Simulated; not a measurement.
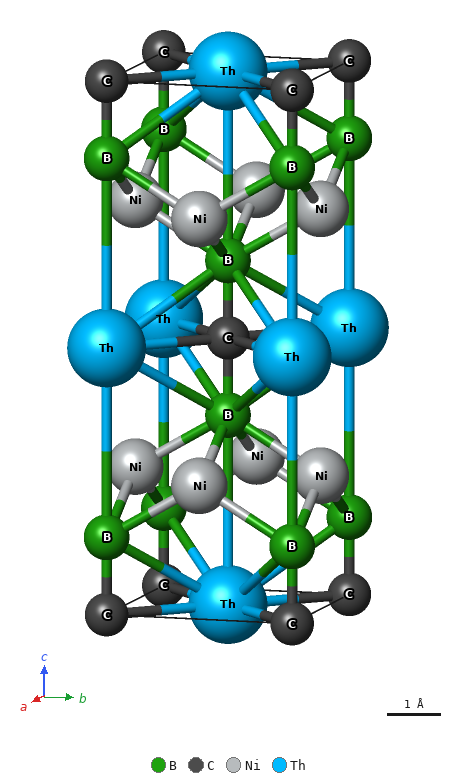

The starting structure (ball-and-stick view of the cell 2 times as large as that of the calculation, set on its symmetry axes, seen slightly off an axis).

Geometry relaxation of ThNi$_{2}$B$_{2}$C (part 1 of 2)

System: ThNi$_{2}$B$_{2}$C (6 atoms in the cell).
Method: DFT PBE, scalar-relativistic, plane waves, PAW, spin-polarised.

The structure derives from a Materials Project entry. It belongs to a series of runs on one base structure; here: volume 11.981 Å³/atom.

### Input file
```yaml
crystal:
  lattice:
    - [-1.8623586375, 1.8623586375, 5.1814016637]
    - [1.8623586375, -1.8623586375, 5.1814016637]
    - [1.8623586375, 1.8623586375, -5.1814016637]
  atoms:
    - { symbol: B, position: [0.1448715047, 0.1448715047, 0.0] }
    - { symbol: B, position: [0.8551284953, 0.8551284953, 0.0] }
    - { symbol: C, position: [0.0, 0.0, 0.0] }
    - { symbol: Ni, position: [0.75, 0.25, 0.5], spin: 0.05 }
    - { symbol: Ni, position: [0.25, 0.75, 0.5], spin: 0.05 }
    - { symbol: Th, position: [0.5, 0.5, 0.0] }
basis:
  ecutwfc: 420
  ecutrho_ratio: 4
kpoints:
  mp_grid: { grid: [8, 8, 8] }
hamiltonian:
  xc: pbe
scf:
  occupations: { method: gaussian, width: 0.05 }
output:
  forces: true
  stress: true
  eigenvalues: true
  populations: true
magnetization:
  spin_polarized: true
relax:
  f_tol: 0.04
  max_steps: 40
  cell: { stress_tol: 0.4, fix: [volume] }
```

Machine: 8 threads of Arm Neoverse V1, 24 GiB of memory available, shared host.

Command:
```bash
dft run input.yaml --threads 8 --pin off --max-ram 12288MiB --backend cpu --events-out ev --progress --plain --runs-dir out
```

### The program's output
```
basis.fft_grid_basis auto: the FFT boxes are laid along the combinations [[1, 0, 1], [0, 1, 1], [0, 0, 1]] of the cell's own vectors, 3.725, 3.725 and 5.812 Å long. The dense box has 25×25×40 points. Along the cell's own vectors, as sized, it would have 40×40×40, 2.56 times as many. Of the 16 symmetry operations that the crystal satisfies within crystal.symmetry.tolerance (time reversal apart; of a slab, those that keep its plane) the dense box along the cell's own vectors carries 16, and the one as laid loses 12 of those. basis.fft_grid_basis: typed keeps the cell's own vectors: state it where this run's energies or levels are differenced outside the engine with another run's, or held beside a run that keeps those vectors.
Th: projections on atomic orbitals take those of the free atom [Xe 4f14 5d10] 5f0 6s2 6p6 6d2 7s2, of charge +0.00 (hamiltonian.pseudopotentials.projection_atoms); the dataset's partial waves leave at most 9.8e-5 of an orbital's norm unspanned inside its sphere
Engine: dft, aarch64-unknown-linux-gnu
Pseudopotentials: kind: paw
Pseudopotential: B, paw, valence charge 3, recommended cutoff 420 eV (normal), B.paw
Pseudopotential: C, paw, valence charge 4, recommended cutoff 420 eV (normal), C.paw
Pseudopotential: Ni, paw, valence charge 18, recommended cutoff 420 eV (normal), Ni.paw
Pseudopotential: Th, paw, valence charge 12, recommended cutoff 420 eV (normal), Th.paw
Functional definition: PBE
  parameter kappa = 0.804
  parameter beta = 0.06672455060314922
  exchange = pbe_x(kappa = kappa, mu = beta*pi^2/3)
  correlation = pbe_c(beta = beta)
Crystal: 6 atoms, lattice volume = 71.884 Å³
Basis set: ecut = 420 eV, 1405 PW (Γ), FFT grids on a1+a3, a2+a3, a3, exchange–correlation on 50×50×80 points (8 copies of the dense FFT grid, shifted against one another)
Bands: 36, of which v1, the nominal top of the filled ones, is band 29 counted from 1 (28 counted from 0)
Symmetry: 16 space group operations
Space group: I4/mmm (ITA 139), of the structure as read, at distance tolerance 4.2e-5 Å
Magnetic group: BNS 139.531 (UNI 1191), of the structure as read, at distance tolerance 4.2e-5 Å
k-points: 59 of 512
Non-local potential: B, projectors of the file, l = 0: 2, l = 1: 2, l = 2: 1
Non-local potential: C, projectors of the file, l = 0: 2, l = 1: 2, l = 2: 1
Non-local potential: Ni, projectors of the file, l = 0: 3, l = 1: 2, l = 2: 3, l = 3: 1
Non-local potential: Th, projectors of the file, l = 0: 3, l = 1: 2, l = 2: 2, l = 3: 3
PAW form: soft (Blöchl's): semilocal exchange-correlation on the pseudo side does not see the compensation charge
PAW one-centre angular grid: B, 110 points (default); XC on 64 Gauss nodes
PAW one-centre angular grid: C, 110 points (default); XC on 64 Gauss nodes
PAW one-centre angular grid: Ni, 590 points (default); XC on 64 Gauss nodes
PAW one-centre angular grid: Th, 590 points (default); XC on 64 Gauss nodes
Initial density: superposition of atomic densities (chi_scale 0.1, normalization cell, long waves kept (reshape's long-wave potential 0.01 eV rms))
Starting moments: Σ|m| = 0.1 μB on 2 of 6 sites
Initial wavefunctions: pseudopotential atomic-orbital guess
Functional: x = pbe(κ = 0.804, μ = 0.2195149727645171), c = pbe(β = 0.06672455060314922)
SCF iter   1: F=—  HF=-25482.057645 eV  |F-HF|=—  |Δ(HF+E_count)|=         —  Δρ=8.52e-2 (↑8.52e-2 ↓8.48e-2)  dr2=2.11e1  dr2_m=1.71e-4  M=0.088 μB ∫|m|=0.097 μB  β_m=0.30  ethr=3.10e-3  ⟨swp⟩=5.0  Hψ=14904  notcnv=0  defer=2
Mixer restart at iter 1: flushing history
preconditioner: auto → Kerker (q_TF=auto, 2.632 Å⁻¹)  [metal: Δε(μ)=0.008 eV  Ē_g=8.413 eV  σ=0.050 eV  W_gap=0.09  n_scr=24 (ndim 8)  ℏωp=27.7 eV  f_vac=0.000  D(μ)=5.38/eV (n_scr^D=62)]
spin=Collinear: Kerker preconditioning applied to the charge; magnetization (m = ρ↑ − ρ↓) channel mixes plain (no charge-response kernel on spin).
SCF iter   2: F=—  HF=-25476.505802 eV  |F-HF|=—  |Δ(HF+E_count)|=    5.55e0  Δρ=3.21e-2 (↑3.21e-2 ↓3.19e-2)  dr2=2.74e0  dr2_m=2.27e-4  M=0.099 μB ∫|m|=0.104 μB  β_m=0.29  ethr=3.10e-3  ⟨swp⟩=3.1  Hψ=9769  notcnv=0  defer=252
SCF iter   3: F=—  HF=-25477.152120 eV  |F-HF|=—  |Δ(HF+E_count)|=   6.46e-1  Δρ=1.83e-2 (↑1.83e-2 ↓1.83e-2)  dr2=1.21e0  dr2_m=1.36e-4  M=0.096 μB ∫|m|=0.102 μB  β_m=0.52  ethr=3.10e-3  ⟨swp⟩=2.1  Hψ=6924  notcnv=0  defer=257
SCF iter   4: F=—  HF=-25478.386361 eV  |F-HF|=—  |Δ(HF+E_count)|=    1.23e0  Δρ=1.95e-2 (↑1.80e-2 ↓1.95e-2)  dr2=9.25e-1  dr2_m=4.05e-4  M=0.067 μB ∫|m|=0.081 μB  β_m=0.76  ethr=2.09e-3  ⟨swp⟩=2.8  Hψ=7004  notcnv=0  defer=257
SCF iter   5: F=—  HF=-25478.807454 eV  |F-HF|=—  |Δ(HF+E_count)|=   4.21e-1  Δρ=4.77e-3 (↑3.45e-3 ↓4.77e-3)  dr2=1.06e-1  dr2_m=4.06e-4  M=0.034 μB ∫|m|=0.046 μB  β_m=0.82  ethr=1.59e-3  ⟨swp⟩=2.7  Hψ=6968  notcnv=0  defer=269
SCF iter   6: F=—  HF=-25478.797546 eV  |F-HF|=—  |Δ(HF+E_count)|=         —  Δρ=2.75e-3 (↑2.75e-3 ↓1.13e-3)  dr2=7.35e-3  dr2_m=6.93e-4  M=0.013 μB ∫|m|=0.021 μB  β_m=0.82  ethr=1.84e-4  ⟨swp⟩=2.3  Hψ=6234  notcnv=0  defer=271
Mixer restart at iter 6: flushing history
SCF iter   7: F=—  HF=-25478.799034 eV  |F-HF|=—  |Δ(HF+E_count)|=   1.49e-3  Δρ=2.01e-3 (↑1.02e-3 ↓2.01e-3)  dr2=6.29e-3  dr2_m=1.83e-4  M=0.007 μB ∫|m|=0.012 μB  β_m=0.74  ethr=1.27e-5  ⟨swp⟩=2.2  Hψ=7083  notcnv=0  defer=271
SCF iter   8: F=—  HF=-25478.798264 eV  |F-HF|=—  |Δ(HF+E_count)|=   7.70e-4  Δρ=2.59e-3 (↑2.59e-3 ↓1.83e-3)  dr2=8.15e-3  dr2_m=1.02e-4  M=0.006 μB ∫|m|=0.010 μB  β_m=0.59  ethr=1.08e-5  ⟨swp⟩=2.0  Hψ=8023  notcnv=0  defer=271
SCF iter   9: F=—  HF=-25478.798060 eV  |F-HF|=—  |Δ(HF+E_count)|=   2.04e-4  Δρ=2.39e-4 (↑1.63e-4 ↓2.39e-4)  dr2=5.76e-5  dr2_m=9.12e-6  M=0.002 μB ∫|m|=0.003 μB  β_m=0.79  ethr=1.08e-5  ⟨swp⟩=2.1  Hψ=6651  notcnv=0  defer=262
SCF iter  10: F=—  HF=-25478.798099 eV  |F-HF|=—  |Δ(HF+E_count)|=   3.92e-5  Δρ=7.86e-5 (↑6.03e-5 ↓7.86e-5)  dr2=8.20e-6  dr2_m=1.54e-6  M=0.001 μB ∫|m|=0.001 μB  β_m=0.89  ethr=9.93e-8  ⟨swp⟩=2.0  Hψ=6857  notcnv=0  defer=264
SCF iter  11: F=—  HF=-25478.798096 eV  |F-HF|=—  |Δ(HF+E_count)|=   3.04e-6  Δρ=3.10e-5 (↑3.10e-5 ↓1.69e-5)  dr2=1.10e-6  dr2_m=5.10e-8  M=0.000 μB ∫|m|=0.000 μB  β_m=0.94  ethr=1.41e-8  ⟨swp⟩=2.0  Hψ=6759  notcnv=0  defer=264
SCF iter  12: F=—  HF=-25478.798097 eV  |F-HF|=—  |Δ(HF+E_count)|=   1.27e-6  Δρ=1.15e-5 (↑5.07e-6 ↓1.15e-5)  dr2=1.64e-7  dr2_m=8.69e-9  M=0.000 μB ∫|m|=0.000 μB  β_m=0.97  ethr=1.89e-9  ⟨swp⟩=2.0  Hψ=6015  notcnv=0  defer=264
SCF iter  13: F=—  HF=-25478.798098 eV  |F-HF|=—  |Δ(HF+E_count)|=   1.52e-7  Δρ=1.74e-5 (↑1.40e-5 ↓1.74e-5)  dr2=5.80e-7  dr2_m=1.91e-9  M=0.000 μB ∫|m|=0.000 μB  β_m=0.99  ethr=2.83e-10  ⟨swp⟩=2.3  Hψ=6259  notcnv=0  defer=264  recentre
SCF iter  14: F=—  HF=-25478.798098 eV  |F-HF|=—  |Δ(HF+E_count)|=   2.86e-8  Δρ=1.46e-6 (↑1.46e-6 ↓5.79e-7)  dr2=1.93e-9  dr2_m=3.19e-10  M=0.000 μB ∫|m|=0.000 μB  β_m=0.99  ethr=2.83e-10  ⟨swp⟩=2.0  Hψ=6013  notcnv=0  defer=264
SCF iter  15: F=-25478.798098 eV  HF=-25478.798098 eV  |F-HF|=4.47e-9  |Δ(HF+E_count)|=  1.46e-11  Δρ=1.43e-6 (↑1.43e-6 ↓1.18e-6)  dr2=4.76e-9  dr2_m=1.06e-11  M=0.000 μB ∫|m|=0.000 μB  ethr=3.32e-12  ⟨swp⟩=8.7  Hψ=15716  notcnv=0
WARN: the starting moments were not kept: the SCF closed with an absolute magnetisation of 7.1e-6 μB, where they sum to 0.1 μB in size (2 sites). That is at most 0.1 of that sum. Measured as dr2_m measures the in/out step, that magnetisation stands 4.2e-11 eV from none, at or under the dr2_threshold of 1.0e-7 eV: it is no larger than a step whose dr2_m would equal this threshold. The system may hold no moment; this SCF shows only that its start led to no more than that. To try another start: raise the starting moments (crystal.atoms[].spin, magnetization.per_species, magnetization.initial_magnetization, or on a non-collinear deck that types none of these the spinor_matrix: blocks that start its atoms; where the total moment is fixed, keep their sum and leave initial_magnetization as it is; typed ones take the place of any that the run laid by itself, positive ones on a crystal's lanthanoids without a Hubbard term where scf.initial_density.shell_occupations: [] is typed) or, if the notice of its spin-set hold's release reads "site moments contracting" or "site moments show no strong build", lengthen the hold (scf.mixing.spin_hold: { on: { confirm: 4 } }). Each may lead to a state that holds a moment. A second SCF, from the converged charge density, with the starting moments and any scf.initial_density.shell_occupations laid on it anew, would have followed, and was not run: the deck does not ask for one (magnetization.retry_lost_moments is false, the default). To let it run, set magnetization.retry_lost_moments: true and run the deck again, where that key's refused combinations let it; where memory then withholds it, that run's warning says so.
SCF 1 converged in 15 iterations: F = -25478.798098 eV  dr2 = 4.76e-9
  greatest PAW one-centre occupation: 1.000 electrons in one spin orbital (limit 2), on the Ni atom at site 4 (counted from 0), in its partial waves of l = 1
relax step   1: F+E_penalty+E_count = -25478.79809759 eV  Δ(F+E_penalty+E_count) = +0.000e0 eV  max|allowed force component| = 4.334e-1 eV/Å  Δτ_max = 0.0000 Å  P = -5.434 GPa  Ω = 71.884 Å³  fix = [volume]  reactions: volume -5.434 GPa  (15 SCF iters, dr2 threshold 1.00e-7 eV, accepted)
Initial density: handed on by an earlier stage of this run
Starting moments: Σ|m| = 0.1 μB on 2 of 6 sites; this step starts from the density that it was given
Initial wavefunctions: those handed on with the density
iter 1 solved again at ethr=3.07e-6 eV; its pass at ethr=3.10e-3 eV (dr2=1.78e-3 eV) is discarded
SCF iter   1: F=—  HF=-25478.803611 eV  |F-HF|=—  |Δ(HF+E_count)|=         —  Δρ=7.50e-4 (↑7.49e-4 ↓7.50e-4)  dr2=1.75e-3  dr2_m=3.25e-9  M=-0.000 μB ∫|m|=0.000 μB  β_m=0.65  ethr=3.07e-6  ⟨swp⟩=1.5  Hψ=16592  notcnv=0
preconditioner: auto → Kerker (q_TF=auto, 2.632 Å⁻¹)  [metal: Δε(μ)=0.015 eV  Ē_g=7.799 eV  σ=0.050 eV  W_gap=0.17  n_scr=24 (ndim 8)  ℏωp=27.7 eV  f_vac=0.000  D(μ)=4.33/eV (n_scr^D=32)]
spin=Collinear: Kerker preconditioning applied to the charge; magnetization (m = ρ↑ − ρ↓) channel mixes plain (no charge-response kernel on spin).
SCF iter   2: F=—  HF=-25478.803225 eV  |F-HF|=—  |Δ(HF+E_count)|=   3.86e-4  Δρ=3.15e-4 (↑3.15e-4 ↓3.15e-4)  dr2=2.50e-4  dr2_m=4.76e-10  M=0.000 μB ∫|m|=0.000 μB  β_m=0.53  ethr=3.01e-6  ⟨swp⟩=2.0  Hψ=6192  notcnv=0
SCF iter   3: F=—  HF=-25478.803263 eV  |F-HF|=—  |Δ(HF+E_count)|=   3.83e-5  Δρ=2.02e-4 (↑2.02e-4 ↓2.02e-4)  dr2=7.33e-5  dr2_m=9.66e-11  M=0.000 μB ∫|m|=0.000 μB  β_m=0.50  ethr=4.31e-7  ⟨swp⟩=2.0  Hψ=5934  notcnv=0
SCF iter   4: F=—  HF=-25478.803234 eV  |F-HF|=—  |Δ(HF+E_count)|=   2.90e-5  Δρ=1.02e-4 (↑1.02e-4 ↓1.02e-4)  dr2=4.31e-5  dr2_m=1.25e-11  M=0.000 μB ∫|m|=0.000 μB  β_m=0.57  ethr=1.26e-7  ⟨swp⟩=2.0  Hψ=5968  notcnv=0
SCF iter   5: F=—  HF=-25478.803238 eV  |F-HF|=—  |Δ(HF+E_count)|=   3.69e-6  Δρ=5.71e-5 (↑5.71e-5 ↓5.71e-5)  dr2=1.77e-5  dr2_m=1.44e-13  M=0.000 μB ∫|m|=0.000 μB  β_m=0.79  ethr=7.43e-8  ⟨swp⟩=2.0  Hψ=5558  notcnv=0
SCF iter   6: F=—  HF=-25478.803235 eV  |F-HF|=—  |Δ(HF+E_count)|=   3.31e-6  Δρ=2.71e-5 (↑2.71e-5 ↓2.71e-5)  dr2=1.19e-6  dr2_m=3.72e-14  M=-0.000 μB ∫|m|=0.000 μB  β_m=0.89  ethr=3.06e-8  ⟨swp⟩=2.0  Hψ=6060  notcnv=0
SCF iter   7: F=—  HF=-25478.803236 eV  |F-HF|=—  |Δ(HF+E_count)|=   1.35e-6  Δρ=1.86e-5 (↑1.86e-5 ↓1.86e-5)  dr2=6.77e-7  dr2_m=2.76e-15  M=-0.000 μB ∫|m|=0.000 μB  β_m=0.95  ethr=2.06e-9  ⟨swp⟩=2.0  Hψ=5674  notcnv=0
SCF iter   8: F=—  HF=-25478.803237 eV  |F-HF|=—  |Δ(HF+E_count)|=   3.89e-7  Δρ=4.08e-6 (↑4.07e-6 ↓4.08e-6)  dr2=4.33e-8  dr2_m=7.80e-15  M=0.000 μB ∫|m|=0.000 μB  β_m=0.97  ethr=1.17e-9  ⟨swp⟩=2.0  Hψ=5906  notcnv=0
SCF iter   9: F=-25478.803237 eV  HF=-25478.803237 eV  |F-HF|=4.29e-8  |Δ(HF+E_count)|=   5.69e-8  Δρ=4.21e-6 (↑4.21e-6 ↓4.21e-6)  dr2=4.70e-8  dr2_m=1.95e-15  M=0.000 μB ∫|m|=0.000 μB  ethr=7.46e-11  ⟨swp⟩=2.0  Hψ=12607  notcnv=0
the starting moments were not kept: the SCF closed with an absolute magnetisation of 7.2e-8 μB, where they sum to 0.1 μB in size (2 sites). That is at most 0.1 of that sum. Measured as dr2_m measures the in/out step, that magnetisation stands 4.3e-15 eV from none, at or under the dr2_threshold of 6.0e-7 eV: it is no larger than a step whose dr2_m would equal this threshold.
SCF 2 converged in 9 iterations: F = -25478.803237 eV  dr2 = 4.70e-8
relax step   2: F+E_penalty+E_count = -25478.80323652 eV  Δ(F+E_penalty+E_count) = -5.139e-3 eV  max|allowed force component| = 2.812e-1 eV/Å  Δτ_max = 0.0079 Å  P = -5.700 GPa  Ω = 71.884 Å³  energy of the carried Pulay correction = +1.802e-15 eV  fix = [volume]  reactions: volume -5.700 GPa  (9 SCF iters, dr2 threshold 6.00e-7 eV, accepted)
iter 1 solved again at ethr=1.54e-5 eV; its pass at ethr=3.10e-3 eV (dr2=8.91e-3 eV) is discarded
```

The PBE fixed-volume relaxation behind this (6 atoms in its input) took 15 s of wall time on 8 threads of Arm Neoverse V1. The machine was shared, and the program was a development build.
